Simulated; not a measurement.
## Computing U for Eu and Ni in EuNi2Ge2

Wanted: U for Eu and Ni in EuNi2Ge2 without fitting to experiment.

Method: functionals named at each step; plane waves, collinear spin, no spin–orbit coupling.

## Step 1: The starting structure

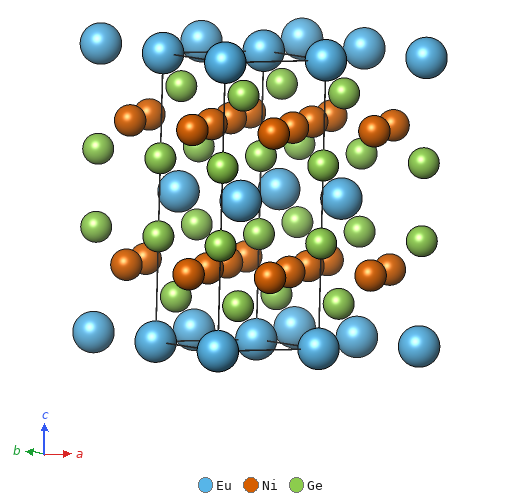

The cell as given, slightly off an axis (europium blue, nickel orange, germanium green). 2×2×1 cells are drawn. This picture shows the conventional cell, with its axes. Some periodic images of atoms are drawn too.

The cell comes from a database of computed structures, and need not be the one that the compound takes in experiment.

## Step 2: The magnetic state

The response depends on the magnetic state, so a state is chosen first, with a typed U.

One start converged, under PBE with U = 6.12 eV on Eu f.

Contents of input.yaml:

```yaml
crystal:
  lattice:
    - [-2.05314955, 2.05314955, 5.024630128]
    - [2.05314955, -2.05314955, 5.024630128]
    - [2.05314955, 2.05314955, -5.024630128]
  atoms:
    - { symbol: Eu, position: [0.0, 0.0, 0.0], spin: 7.0 }
    - { symbol: Ni, position: [0.25, 0.75, 0.5], spin: 1.0 }
    - { symbol: Ni, position: [0.75, 0.25, 0.5], spin: 1.0 }
    - { symbol: Ge, position: [0.63527249, 0.63527249, 0.0] }
    - { symbol: Ge, position: [0.36472751, 0.36472751, 0.0] }
magnetization:
  spin_polarized: true
kpoints:
  mp_grid: { grid: [13, 13, 13] }
hamiltonian:
  xc: pbe
  hubbard: { sites: [{ species: Eu, l: f, u_eff: 6.12 }] }
scf:
  occupations: { method: fermi_dirac, width: 0.1 }
output:
  eigenvalues: true
```

On the command line:

```console
dft run input.yaml --threads 2 --pin off --max-ram 5120MiB --backend cpu --events-out ev --progress --plain --runs-dir out
```

Numbers of over 12 decimals in the logs are rounded to 6 here.

The log of the run:

```text
Eu: projections on atomic orbitals take those of the free atom [Kr 4d10] 4f7 5s2 5p6 5d0 6s2, of charge +0.00 (hamiltonian.pseudopotentials.projection_atoms); the dataset's partial waves leave at most 1.0e-3 of an orbital's norm unspanned inside its sphere
Ni: projections on atomic orbitals take those of the free atom [Ne] 3s2 3p6 3d8 4s2, of charge +0.00 (hamiltonian.pseudopotentials.projection_atoms); the dataset's partial waves leave at most 1.6e-6 of an orbital's norm unspanned inside its sphere
Ge: projections on atomic orbitals take those of the free atom [Ar] 3d10 4s2 4p2, of charge +0.00 (hamiltonian.pseudopotentials.projection_atoms); the dataset's partial waves leave at most 1.2e-6 of an orbital's norm unspanned inside its sphere
Engine: dft, aarch64-unknown-linux-gnu
Pseudopotentials: kind: paw
Pseudopotential: Eu, paw, valence charge 17, recommended cutoff 420 eV (normal), Eu.paw
Pseudopotential: Ni, paw, valence charge 18, recommended cutoff 420 eV (normal), Ni.paw
Pseudopotential: Ge, paw, valence charge 14, recommended cutoff 420 eV (normal), Ge.paw
Functional definition: PBE
  parameter kappa = 0.804
  parameter beta = 0.066725
  exchange = pbe_x(kappa = kappa, mu = beta*pi^2/3)
  correlation = pbe_c(beta = beta)
Crystal: 5 atoms, lattice volume = 84.724 Å³
Basis set: ecut = 420 eV, 1677 PW (Γ)
Bands: 54, of which v1, the nominal top of the filled ones, is band 41 counted from 1 (40 counted from 0)
Symmetry: 16 space group operations
Space group: I4/mmm (ITA 139), of the structure as read, at distance tolerance 4.4e-5 Å
[...]
Magnetization: 7.1838 μB (44.0919 up, 36.9081 down)
Absolute magnetization: 7.2393 μB (∫|ρ↑−ρ↓|, with the PAW one-centre terms)
Spin contamination: 0.1166 ħ² per cell (⟨S²⟩ above its minimum at these occupations)
Per-site moments (μB) at R_I (Å): [(6.890811, 1.322497), (0.029689, 0.971318), (0.029689, 0.971318), (-0.00513125, 0.971318), (-0.00513125, 0.971318)]
Free energy (F): -29038.372399 eV
Harris-Foulkes:  -29038.372399 eV  (|F-HF|=3.41e-8)
Internal energy: -29038.256972 eV  (E = F + TS)
E sigma→0 (E₀):  -29038.314686 eV
Entropy (-TS):   -0.115428 eV (-23.086 meV/atom)
Fermi energy:    14.008743 eV
--- Per-component energies (eV) ---
  E_band       = -810.974581
  E_kinetic    = 1148.716291
  E_local      = -14695.406997  (includes V_loc(G=0)·N_el)
  E_nonlocal   = 2589.422872
  E_hartree    = 6317.255392
  E_xc         = -501.139248
  E_vxc        = -555.139113  (∫ρ·V_xc dr)
  E_hubbard    = 0.241528  (on-site DFT+U / exact-exchange correction)
  E_vhub       = -20.781991  (the Hubbard potential's part of the band-sum identity)
  E_paw        = -13694.860967  (= ΣΔE_a)
  E_vpaw       = -1912.274962  (= ΣTr[D̂ρ^β])
  E_aug_tail   = 0.001616  (compensation charges beyond the density's cutoff)
  E_ewald      = -10202.487459
  E_smearing   = -0.115428  (= −TS)
  E_closure    = -0.000000  (closes the sum)
  Σ components = -29038.372399   (vs F -29038.372399, Δ=0.00e0)
--- Band table (eV; the first three rows and the last of 392) ---
  k-point 0 ↑: bands = [... 37 lower, 12.5089, 12.6622, 12.7504, 12.8312, 12.9123, 12.9123, 13.1303, 14.2963, ... 9 higher]
  k-point 1 ↑: bands = [... 37 lower, 12.5445, 12.6424, 12.6476, 12.8137, 12.8144, 12.9087, 13.3315, 14.1841, ... 9 higher]
  k-point 2 ↑: bands = [... 37 lower, 12.4674, 12.6176, 12.6203, 12.7542, 12.9090, 12.9102, 13.4560, 13.9687, ... 9 higher]
  k-point 195 ↓: bands = [... 37 lower, 15.4532, 16.4416, 17.2673, 17.3734, 17.4781, 18.8630, 19.1165, 19.7823, ... 9 higher]
Occupation matrices written to <dir>
[key lines of the parts left out:]
SCF converged after 20 iterations (10 of them in the search for the orbital order of the open f shells)
```

It took 2.5 min on 2 threads of Arm Neoverse V2, shared host; peak memory 1.7 GiB; 4.7 min of CPU time.

The column dr2 measures how far the density is from self-consistency, as an energy; F and HF (Harris–Foulkes) agree once it is small.

Spin moment in the sphere by atom:

| atom | spin moment in the sphere (μB) |
| --- | --- |
| Eu1 | 6.89 |
| Ni2 | 0.03 |
| Ni3 | 0.03 |
| Ge4 | -0.01 |
| Ge5 | -0.01 |

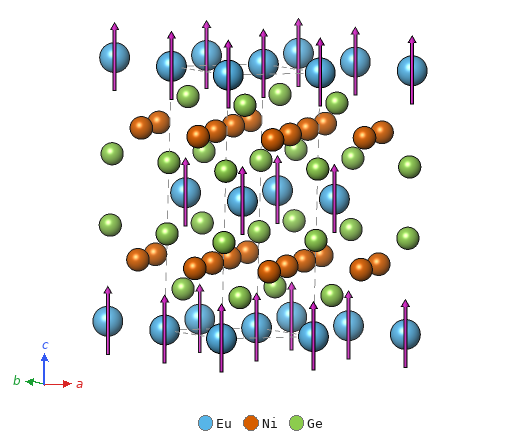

Spin moment in the sphere as arrows, the longest 6.89 μB. Up and down stand for the sign. Arrows give size and sign along the axis of quantisation, drawn up and down the page. 2×2×1 conventional cells are drawn. Some periodic images of atoms are drawn too.

## Step 3: PBE

A run without U, to see what the plain functional makes of this start.

Contents of input.yaml:

```yaml
crystal:
  lattice:
    - [-2.05314955, 2.05314955, 5.024630128]
    - [2.05314955, -2.05314955, 5.024630128]
    - [2.05314955, 2.05314955, -5.024630128]
  atoms:
    - { symbol: Eu, position: [0.0, 0.0, 0.0], spin: 7.6 }
    - { symbol: Ni, position: [0.25, 0.75, 0.5] }
    - { symbol: Ni, position: [0.75, 0.25, 0.5] }
    - { symbol: Ge, position: [0.63527249, 0.63527249, 0.0] }
    - { symbol: Ge, position: [0.36472751, 0.36472751, 0.0] }
magnetization:
  spin_polarized: true
kpoints:
  mp_grid: { grid: [14, 14, 14] }
hamiltonian:
  xc: pbe
scf:
  occupations: { method: fermi_dirac, width: 0.1 }
output:
  eigenvalues: true
```

The log of the run:

```text
Warning: where an SCF of this run starts from atoms to list the orders of its open shells, Eu (site 0, from 0) starts with 6.32 μB on its 4f shell and 0.68 μB on its 5d shell, in the place of the 7.60 μB that the deck gives it: its open shells can hold no more by Hund's first rule. To start from spheres of the given moment, type scf.initial_density.shell_occupations: []
[...]
Crystal: 5 atoms, lattice volume = 84.724 Å³
Basis set: ecut = 420 eV, 1677 PW (Γ)
Bands: 54, of which v1, the nominal top of the filled ones, is band 41 counted from 1 (40 counted from 0)
Symmetry: 16 space group operations
[...]
k-points: 244 of 2744
[...]
Starting moments: Σ|m| = 7.6 μB on 1 of 5 sites
[...]
SCF iter  16: F=-29038.953968 eV  HF=-29038.953968 eV  |F-HF|=9.66e-9  |Δ(HF+E_count)|=   1.03e-9  Δρ=2.75e-6 (↑2.75e-6 ↓5.81e-7)  dr2=9.03e-9  dr2_m=1.45e-9  M=6.892 μB ∫|m|=6.955 μB  ethr=6.08e-11  ⟨swp⟩=8.3  Hψ=90702  notcnv=0
SCF 1 converged in 16 iterations: F = -29038.953968 eV  dr2 = 9.03e-9
[...]
SCF converged after 16 iterations
Magnetization: 6.8919 μB (43.9460 up, 37.0540 down)
Absolute magnetization: 6.9539 μB (∫|ρ↑−ρ↓|, with the PAW one-centre terms)
[...]
Per-site moments (μB) at R_I (Å): [(6.630111, 1.322497), (0.031594, 0.971318), (0.031594, 0.971318), (-0.00601458, 0.971318), (-0.00601458, 0.971318)]
Free energy (F): -29038.953968 eV
[...]
Internal energy: -29038.760432 eV  (E = F + TS)
E sigma→0 (E₀):  -29038.857200 eV
Entropy (-TS):   -0.193535 eV (-38.707 meV/atom)
Fermi energy:    14.135406 eV
[...]
--- Band table (eV; the first three rows and the last of 488) ---
  k-point 0 ↑: bands = [... 37 lower, 13.6281, 13.6281, 13.7051, 13.7636, 13.7671, 13.7800, 13.7800, 14.1268, ... 9 higher]
  k-point 1 ↑: bands = [... 37 lower, 13.6342, 13.6420, 13.7148, 13.7656, 13.7681, 13.7772, 13.7798, 14.0733, ... 9 higher]
  k-point 2 ↑: bands = [... 37 lower, 13.6512, 13.6766, 13.7264, 13.7336, 13.7823, 13.7863, 13.7966, 13.9655, ... 9 higher]
  k-point 243 ↓: bands = [... 37 lower, 15.3609, 16.5245, 17.1066, 17.4241, 17.4241, 17.8008, 18.0532, 18.0532, ... 9 higher]
```

It took 99 s on 2 threads; peak memory 1.5 GiB; 3.2 min of CPU time.

This step gave:

| Property | Result |
| --- | --- |
| magnetization | 6.892 μB |
| final state | ferromagnetic |
| largest moment | 6.63 μB |

## Step 4: PBE, one cell

The cheapest recipe shifts the site in the one cell.

Changes to input.yaml since step 3:

```diff
@@ -14,5 +14,9 @@
 kpoints:
-  mp_grid: { grid: [14, 14, 14] }
+  mp_grid: { grid: [10, 10, 10] }
 hamiltonian:
   xc: pbe
+  hubbard:
+    sites:
+      - { species: Eu, l: f, u_eff: linear-response }
+      - { species: Ni, l: d, u_eff: linear-response }
 scf:
```

The log of the run:

```text
[...]
davidson cushion auto → off  (block headroom 9 ≥ Hubbard manifold empty extent 6; pin scf.eigensolver.cushion to override)
LR-U cycle 1: input U_eff = [0.000, 0.000, 0.000] eV
Crystal: 5 atoms, lattice volume = 84.724 Å³
Basis set: ecut = 420 eV, 1677 PW (Γ)
Bands: 54, of which v1, the nominal top of the filled ones, is band 41 counted from 1 (40 counted from 0)
Symmetry: 16 space group operations
[...]
k-points: 102 of 1000
[...]
Starting moments: Σ|m| = 7.6 μB on 1 of 5 sites
[...]
SCF iter  12: F=—  HF=-29038.953295 eV  |F-HF|=—  |Δ(HF+E_count)|=   2.25e-3  Δρ=4.85e-4 (↑4.85e-4 ↓3.79e-4)  dr2=8.15e-5  dr2_m=1.12e-4  M=6.884 μB ∫|m|=6.946 μB  β_m=0.30  ethr=8.22e-8  ⟨swp⟩=4.3  Hψ=46756  notcnv=0
[...]
spin-set hold released at iteration 12 (site moments contracting): the magnetisation degrees of freedom join the quasi-Newton model from the next iteration; the mixer history was flushed
SCF iter  13: F=—  HF=-29038.953941 eV  |F-HF|=—  |Δ(HF+E_count)|=   6.47e-4  Δρ=3.32e-4 (↑1.54e-4 ↓3.32e-4)  dr2=1.02e-4  dr2_m=2.65e-5  M=6.888 μB ∫|m|=6.950 μB  β_m=0.65  ethr=8.22e-8  ⟨swp⟩=3.0  Hψ=21712  notcnv=0
[...]
SCF iter  29: F=-29038.954628 eV  HF=-29038.954628 eV  |F-HF|=7.28e-12  |Δ(HF+E_count)|=  3.64e-12  Δρ=2.47e-8 (↑2.37e-8 ↓2.47e-8)  dr2=8.03e-13  dr2_m=2.33e-13  M=6.893 μB ∫|m|=6.955 μB  ethr=1.98e-12 (applied; sched 1.00e-12)  ⟨swp⟩=2.0  Hψ=19519  notcnv=0
SCF 1 converged in 29 iterations: F = -29038.954628 eV  dr2 = 8.03e-13
[...]
SCF 2 converged in 15 iterations: F = -29038.871049 eV  dr2 = 3.63e-12
Symmetry: 8 space group operations
k-points: 102 of 1000 (time reversal used)
[...]
SCF 3 converged in 15 iterations: F = -29038.843760 eV  dr2 = 2.95e-12
LR-U cycle 1: largest |computed − input| of the U and V asked for = 8.4136 eV
LR-U result after 1 cycle(s), on one cell, whose images are shifted too, at d_alpha = 0.0125 eV:
  orbit [0]: n₀ = 6.6872, χ₀ = -1.1846 eV⁻¹, χ = -0.1499 eV⁻¹, U = 5.770 eV (written back: yes)
  orbit [1, 2]: n₀ = 8.8700, χ₀ = -0.5768 eV⁻¹, χ = -0.0979 eV⁻¹, U = 8.414 eV (written back: yes)
Signs of the perturbation — each orbit's converged response is one sign's alone; on orbit [0], the minus sign is not solved: the plus sign's trace and free energy read its response alike; on orbit [1, 2], the minus sign is not solved: the plus sign's trace and free energy read its response alike
[...]
SCF 4 converged in 18 iterations: F = -29030.926471 eV  dr2 = 8.96e-9
[...]
SCF converged after 18 iterations
Magnetization: 7.2032 μB (44.1016 up, 36.8984 down)
Absolute magnetization: 7.2367 μB (∫|ρ↑−ρ↓|, with the PAW one-centre terms)
[...]
Per-site moments (μB) at R_I (Å): [(6.884971, 1.322497), (0.025220, 0.971318), (0.025220, 0.971318), (0.00116554, 0.971318), (0.00116554, 0.971318)]
Free energy (F): -29030.926471 eV
[...]
Internal energy: -29030.832434 eV  (E = F + TS)
E sigma→0 (E₀):  -29030.879453 eV
Entropy (-TS):   -0.094037 eV (-18.807 meV/atom)
Fermi energy:    13.543583 eV
[...]
--- Band table (eV; the first three rows and the last of 204) ---
  k-point 0 ↑: bands = [... 37 lower, 12.1813, 12.2159, 12.2181, 12.2181, 12.2695, 12.6645, 12.6645, 14.0795, ... 9 higher]
  k-point 1 ↑: bands = [... 37 lower, 12.1378, 12.1981, 12.2084, 12.2462, 12.2561, 12.6942, 12.7935, 13.8449, ... 9 higher]
  k-point 2 ↑: bands = [... 37 lower, 12.1301, 12.1866, 12.1997, 12.2551, 12.3630, 12.6494, 12.9210, 13.4615, ... 9 higher]
  k-point 101 ↓: bands = [... 37 lower, 15.2585, 16.5068, 17.0513, 17.2531, 17.2531, 18.7262, 19.4351, 19.9958, ... 9 higher]
Occupation matrices written to <dir>
```

It took 3.7 min on 2 threads; peak memory 1.5 GiB.

The response of each shell:

| site | electrons | χ₀ (1/eV) | χ (1/eV) | U (eV) |
| --- | --- | --- | --- | --- |
| Eu1 | 6.687 | -1.185 | -0.1499 | 5.77 |
| Ni2 and 1 alike | 8.870 | -0.5768 | -0.09795 | 8.41 |

For Eu1 the on-site elements alone give 1/χ₀ − 1/χ = 5.83 eV, the inverses of the full matrices 5.53 eV, and the program reports 5.77 eV, after an interpolation towards a dense mesh that it makes on unshifted meshes and on single cells of several shells. The state, moments and gap printed next belong to the closing SCF at this U.

Read from the output:

| Quantity | Value |
| --- | --- |
| magnetization | 7.203 μB |
| final state | ferromagnetic |
| largest moment | 6.885 μB |

U on Eu is 5.77 eV. All images of the site are shifted together here, so the value is not converged.

[end of part 1 of 2]

[Logs and program files are shortened in this print: banners, set-up blocks, solver, clock and traceback lines can be left out without a mark of their own.]

[Logs are printed without paths, hosts, clocks, repeated set-up lines and the standing remarks that a program may print on its own settings, such as how far it seeks lower states.]

[Hosts, paths, dates, database ids (printed as entryN), source tags and the programs' standing remarks are cut or masked in the printed files.]

[Where a cell is said to come from a database of computed structures, the database is the Materials Project.]
